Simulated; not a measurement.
**Run report: AlCu, single-point calculation**

- system: AlCu (Pm-3m, 8 atoms in the cell)
- method: DFT r2SCAN, scalar-relativistic, plane waves, PAW, no spin polarisation

The structure derives from a Materials Project entry. It belongs to a series of runs on one base structure; here: the relaxed cell repeated 4 times.

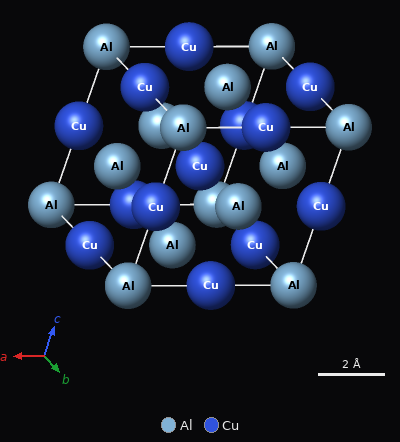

Fig. 1: The structure (spheres-only view of the cell of the calculation, seen at an oblique angle). An atom can appear more than once, as a periodic image.

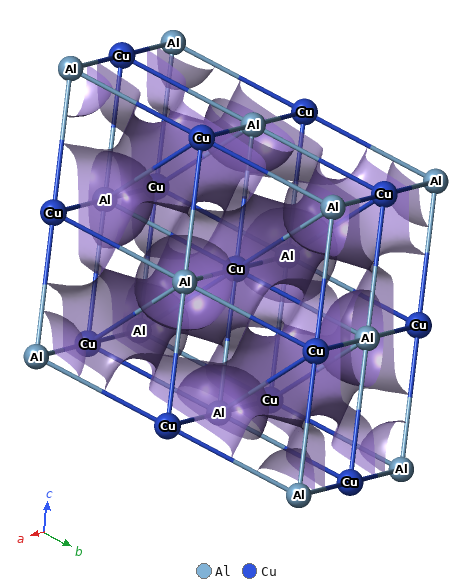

Fig. 2: Isosurface of the ELF at 0.4 (purple), seen at an oblique angle. Only the valence region is drawn (cores and ρ < 0.01 e/Å³ removed). Sticks mark near contacts. The outline is the calculation cell. The ELF exceeds this value in one network that runs through the whole crystal, counted in one cell of 8 atoms. Profiles from the grid: Al–Cu (2.56 Å): the ELF is about 0.45 at the midpoint, as expected for nearly free electrons, as in a simple metal. In a PAW calculation such maps are meaningful between the atoms, not at the nuclei.

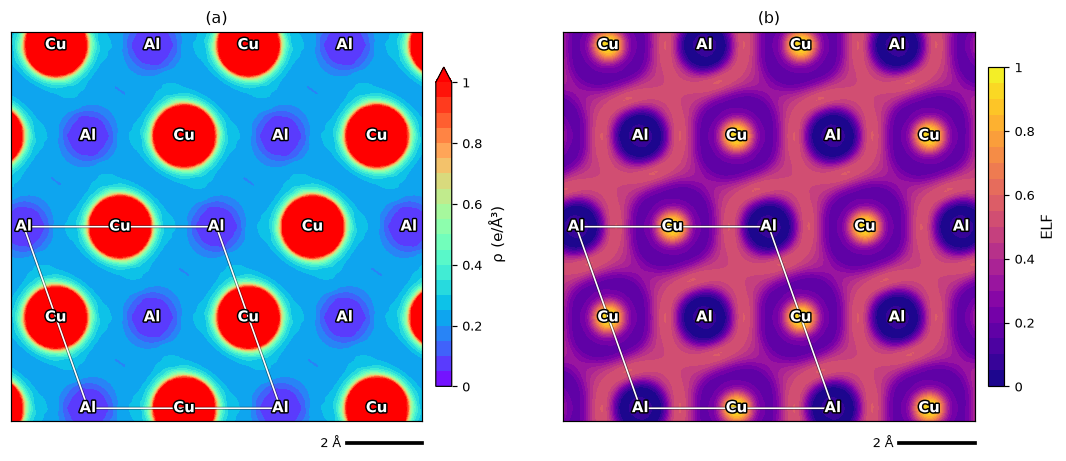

Fig. 3: (a) valence electron density; (b) ELF on the (100) plane of the calculation cell. The section cuts through Al and Cu sites. Al–Cu (2.56 Å): ρ is about 0.27 e/Å³ halfway; the ELF is about 0.45 at the midpoint (metallic bonding. Away from the nuclei the density in this plane falls to 0.2 e/Å³ at its lowest. The strong features right at Cu lie inside the PAW spheres (semicore, d or f shells) and say nothing about bonding.

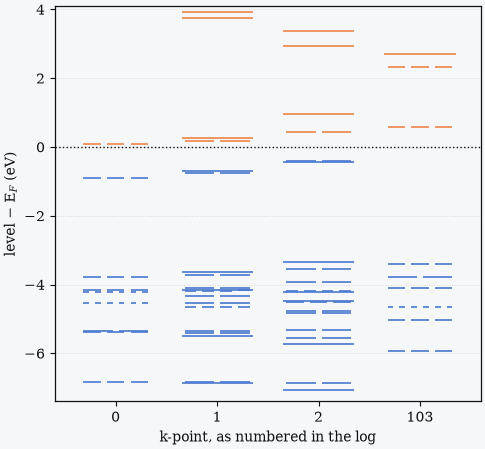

Fig. 4: Kohn–Sham levels near the Fermi level (dotted) at the few k-points that the log prints; levels within 0.02 eV of each other stand side by side. The system is metallic on the full mesh.

The input and output of the run follow.

### The input
```yaml
crystal:
  lattice:
    - [-2.9568445749, 2.9568445749, 2.9568445749]
    - [2.9568445749, -2.9568445749, 2.9568445749]
    - [2.9568445749, 2.9568445749, -2.9568445749]
  atoms:
    - { symbol: Al, position: [0.0, 0.0, 0.0] }
    - { symbol: Al, position: [0.5, 0.5, 0.0] }
    - { symbol: Al, position: [0.5, 0.0, 0.5] }
    - { symbol: Al, position: [0.0, 0.5, 0.5] }
    - { symbol: Cu, position: [0.5, 0.5, 0.5] }
    - { symbol: Cu, position: [0.0, 0.0, 0.5] }
    - { symbol: Cu, position: [0.0, 0.5, 0.0] }
    - { symbol: Cu, position: [0.5, 0.0, 0.0] }
basis:
  ecutwfc: 500
kpoints:
  mp_grid: { grid: [14, 14, 14] }
hamiltonian:
  xc: r2scan
scf:
  occupations: { method: gaussian, width: 0.15 }
output:
  forces: true
  stress: true
  eigenvalues: true
  write_density: true
  write_potential: true
  elf: true
  volumetric_format: npy
```

Run as:
```bash
dft run input.yaml --threads 2 --pin off --max-ram 5120MiB --backend cpu --events-out ev --progress --plain --runs-dir out
```

### What the program printed
```
Engine: dft, aarch64-unknown-linux-gnu
Pseudopotentials: kind: paw
Pseudopotential: Al, paw, valence charge 3, recommended cutoff 500 eV (meta_gga), Al.paw
Pseudopotential: Cu, paw, valence charge 19, recommended cutoff 500 eV (meta_gga), Cu.paw
Functional definition: r2SCAN
  parameter k0 = 0.174
  parameter k1 = 0.065
  parameter a1 = 4.9479
  exchange = r2scan_x(k0 = k0, k1 = k1, a1 = a1)
  correlation = r2scan_c
Crystal: 8 atoms, lattice volume = 103.406 Å³
Basis set: ecut = 500 eV, 2659 PW (Γ), exchange–correlation on 160×160×160 points (64 copies of the dense FFT grid, shifted against one another)
Bands: 53, of which v1, the nominal top of the filled ones, is band 44 counted from 1 (43 counted from 0)
Symmetry: 192 space group operations
Space group: Pm-3m (ITA 221), of the structure as read, at distance tolerance 4.7e-5 Å
k-points: 104 of 2744
Non-local potential: Al, projectors of the file, l = 0: 2, l = 1: 2, l = 2: 1
Non-local potential: Cu, projectors of the file, l = 0: 3, l = 1: 2, l = 2: 3, l = 3: 1
PAW form: soft (Blöchl's): semilocal exchange-correlation on the pseudo side does not see the compensation charge
PAW frozen core: Al, regenerated for the run's functional (the file was generated under x = pbe(κ = 0.804, μ = 0.2195149727645171), c = pbe(β = 0.06672455060314922))
PAW frozen core: Cu, regenerated for the run's functional (the file was generated under x = pbe(κ = 0.804, μ = 0.2195149727645171), c = pbe(β = 0.06672455060314922))
PAW one-centre angular grid: Al, 302 points (default); XC on 160 Gauss nodes
PAW one-centre angular grid: Cu, 590 points (default); XC on 160 Gauss nodes
Initial density: superposition of atomic densities (neutral atoms: chi_scale 0, normalization atom), corrected by the library's trained network
Initial wavefunctions: pseudopotential atomic-orbital guess
Functional: x = r2scan, c = r2scan; τ floored in thin density (d = 2e-4 eV/Å³)
SCF iter   1: F=—  HF=-28687.986128 eV  |F-HF|=—  |Δ(HF+E_count)|=         —  Δρ=2.56e-2  dr2=4.68e-1  dr2_τ=2.76e-2  ethr=1.77e-3  ⟨swp⟩=7.1  Hψ=21678  notcnv=0  defer=1
preconditioner: auto → Kerker (q_TF=auto, 2.656 Å⁻¹)  [metal: Δε(μ)=0.025 eV  Ē_g=8.289 eV  σ=0.150 eV  W_gap=0.09  n_scr=42 (ndim 8)  ℏωp=27.3 eV  f_vac=0.000  D(μ)=2.30/eV (n_scr^D=12)]
SCF iter   2: F=—  HF=-28688.011490 eV  |F-HF|=—  |Δ(HF+E_count)|=   2.54e-2  Δρ=1.52e-2  dr2=1.14e-1  dr2_τ=2.69e-3  ethr=5.32e-4  ⟨swp⟩=2.0  Hψ=9597  notcnv=0  defer=230
SCF iter   3: F=—  HF=-28687.961539 eV  |F-HF|=—  |Δ(HF+E_count)|=   5.00e-2  Δρ=5.08e-3  dr2=3.27e-2  dr2_τ=8.46e-5  ethr=1.29e-4  ⟨swp⟩=2.1  Hψ=8717  notcnv=0  defer=230
SCF iter   4: F=—  HF=-28687.952291 eV  |F-HF|=—  |Δ(HF+E_count)|=   9.25e-3  Δρ=1.39e-3  dr2=2.16e-3  dr2_τ=2.34e-5  ethr=3.72e-5  ⟨swp⟩=1.8  Hψ=7538  notcnv=0  defer=224
SCF iter   5: F=—  HF=-28687.952442 eV  |F-HF|=—  |Δ(HF+E_count)|=   1.51e-4  Δρ=6.72e-4  dr2=5.61e-4  dr2_τ=3.57e-6  ethr=2.46e-6  ⟨swp⟩=2.1  Hψ=7692  notcnv=0  defer=224
SCF iter   6: F=—  HF=-28687.952238 eV  |F-HF|=—  |Δ(HF+E_count)|=   2.05e-4  Δρ=2.33e-4  dr2=4.77e-5  dr2_τ=2.02e-7  ethr=6.38e-7  ⟨swp⟩=2.0  Hψ=8200  notcnv=0  defer=224
SCF iter   7: F=—  HF=-28687.952229 eV  |F-HF|=—  |Δ(HF+E_count)|=   8.26e-6  Δρ=8.34e-5  dr2=4.18e-6  dr2_τ=1.40e-8  ethr=5.41e-8  ⟨swp⟩=2.0  Hψ=7455  notcnv=0  defer=224
SCF iter   8: F=-28687.952229 eV  HF=-28687.952229 eV  |F-HF|=5.57e-9  |Δ(HF+E_count)|=   3.18e-7  Δρ=3.64e-6  dr2=1.37e-8  dr2_τ=3.53e-10  ethr=1.14e-10  ⟨swp⟩=11.7  Hψ=37443  notcnv=0
SCF 1 converged in 8 iterations: F = -28687.952229 eV  dr2 = 1.37e-8
  greatest PAW one-centre occupation: 1.000 electrons in one spin orbital (limit 2), on the Cu atom at site 7 (counted from 0), in its partial waves of l = 0
SCF converged after 8 iterations
Free energy (F): -28687.952229 eV
Harris-Foulkes:  -28687.952229 eV  (|F-HF|=5.57e-9)
Internal energy: -28687.926516 eV  (E = F + TS)
E sigma→0 (E₀):  -28687.939373 eV
Entropy (-TS):   -0.025713 eV (-3.214 meV/atom)
Fermi energy:    13.723217 eV
--- Per-component energies (eV) ---
  E_band       = -1789.543366
  E_kinetic    = 1298.176747
  E_local      = -20640.539159  (includes V_loc(G=0)·N_el)
  E_nonlocal   = 1603.926945
  E_hartree    = 9248.209054
  E_xc         = -487.842947
  E_vxc        = -634.066596  (∫ρ·V_xc dr)
  E_paw        = -8593.067410  (= ΣΔE_a)
  E_vpaw       = -1956.297578  (= ΣTr[D̂ρ^β])
  E_aug_tail   = 0.000584  (compensation charges beyond the density's cutoff)
  E_vtau       = 42.820537  (kinetic-family band-sum trace: ∫τ·v_τ [+ j·A + Jᵃ·Aᵃ] dr)
  E_ewald      = -11115.345467
  E_core_change = -1.444864  (= ΣΔE_core)
  E_smearing   = -0.025713  (= −TS)
  E_closure    = -0.000000  (closes the sum)
  Σ components = -28687.952229   (vs F -28687.952229, Δ=0.00e0)
--- Forces (eV/Å), atoms counted from 1 ---
  atom   1  Al    -0.00000000     0.00000000     0.00000000
  atom   2  Al    -0.00000000     0.00000000    -0.00000000
  atom   3  Al    -0.00000000     0.00000000    -0.00000000
  atom   4  Al    -0.00000000     0.00000000     0.00000000
  atom   5  Cu     0.00000000    -0.00000000    -0.00000000
  atom   6  Cu     0.00000000    -0.00000000     0.00000000
  atom   7  Cu     0.00000000    -0.00000000    -0.00000000
  atom   8  Cu     0.00000000    -0.00000000    -0.00000000
  max |Σ_I F_I| component: 1.40e-28 eV/Å
--- Stress (GPa, compression-positive) ---
       -0.005288       0.000000       0.000000
       -0.000000      -0.005288      -0.000000
       -0.000000       0.000000      -0.005288
  P = ⅓ Tr σ = -0.0053 GPa (-0.053 kbar)
--- Band table (eV; the first three rows and the last of 104) ---
  k-point 0: bands = ["-104.3881", "-104.3871", "-104.3871", "-104.3871", "-60.2023", "-60.2023", "-60.2023", "-60.2023", "-60.2023", "-60.2023", "-60.1930", "-60.1930", "-60.1930", "-60.1915", "-60.1915", "-60.1915", "1.2096", "6.9025", "6.9025", "6.9025", "8.3435", "8.3435", "8.3435", "8.3738", "8.3738", "9.1926", "9.1926", "9.1926", "9.1926", "9.1926", "9.1926", "9.5057", "9.5057", "9.5057", "9.5057", "9.5057", "9.5057", "9.5623", "9.5623", "9.5623", "9.9282", "9.9282", "9.9282", "12.8310", "12.8310", "12.8310", "13.8156", "13.8156", "13.8156", "17.8928", "17.8928", "17.8928", "20.2311"]
  k-point 1: bands = ["-104.3881", "-104.3871", "-104.3871", "-104.3871", "-60.2023", "-60.2023", "-60.2021", "-60.2021", "-60.2021", "-60.2021", "-60.1932", "-60.1932", "-60.1930", "-60.1917", "-60.1917", "-60.1915", "1.2564", "6.8572", "6.8932", "6.8932", "8.2349", "8.3025", "8.3025", "8.3773", "8.3799", "9.0759", "9.0759", "9.0804", "9.0804", "9.1949", "9.1973", "9.3934", "9.4027", "9.5369", "9.5369", "9.5486", "9.5547", "9.5578", "9.6208", "9.6208", "10.0136", "10.0136", "10.0800", "12.9563", "12.9563", "13.0229", "13.9026", "13.9026", "13.9946", "17.4661", "17.6459", "17.9496", "20.4154"]
  k-point 2: bands = ["-104.3881", "-104.3872", "-104.3871", "-104.3871", "-60.2023", "-60.2023", "-60.2018", "-60.2018", "-60.2017", "-60.2017", "-60.1935", "-60.1935", "-60.1930", "-60.1921", "-60.1921", "-60.1916", "1.3968", "6.6501", "6.8665", "6.8665", "8.0042", "8.1667", "8.1667", "8.3879", "8.3970", "8.8923", "8.8923", "8.9457", "8.9457", "9.2021", "9.2113", "9.2117", "9.2475", "9.5073", "9.5328", "9.5370", "9.5370", "9.5445", "9.7994", "9.7994", "10.1784", "10.1784", "10.3804", "13.2840", "13.3276", "13.3276", "14.1621", "14.1621", "14.6673", "16.6485", "17.0875", "18.1187", "20.7976"]
  k-point 103: bands = ["-104.3876", "-104.3876", "-104.3876", "-104.3866", "-60.2032", "-60.2032", "-60.2032", "-60.2014", "-60.2014", "-60.2014", "-60.1923", "-60.1923", "-60.1923", "-60.1923", "-60.1923", "-60.1923", "5.4652", "5.4652", "5.4652", "5.5303", "5.5303", "5.5303", "7.7962", "7.7962", "7.7962", "8.6836", "8.6836", "8.6836", "9.0773", "9.0773", "9.0773", "9.0773", "9.0773", "9.0773", "9.6211", "9.6211", "9.6211", "9.9489", "9.9489", "10.3242", "10.3242", "10.3242", "14.3039", "14.3039", "14.3039", "16.0512", "16.0512", "16.0512", "16.4201", "18.8640", "21.1877", "21.1877", "21.1877"]
```

### Summary

| quantity | value |
| --- | --- |
| outcome | converged |
| space group (tolerance 0.01 Å) | Pm-3m (221) |
| electrons treated | 88 |
| free energy | −28687.9522 eV |
| Fermi energy | 13.723 eV |
| gap on the k-point mesh | none (metallic) |
| pressure | −0.01 GPa |
| largest force (length of the vector) | under 0.001 eV/Å |
| hardware | 2 threads of Arm Neoverse V1, 24 GiB of memory available, shared host |
| wall time | 51 s (CPU time 1.7 min) |
| peak memory | 0.94 GiB |
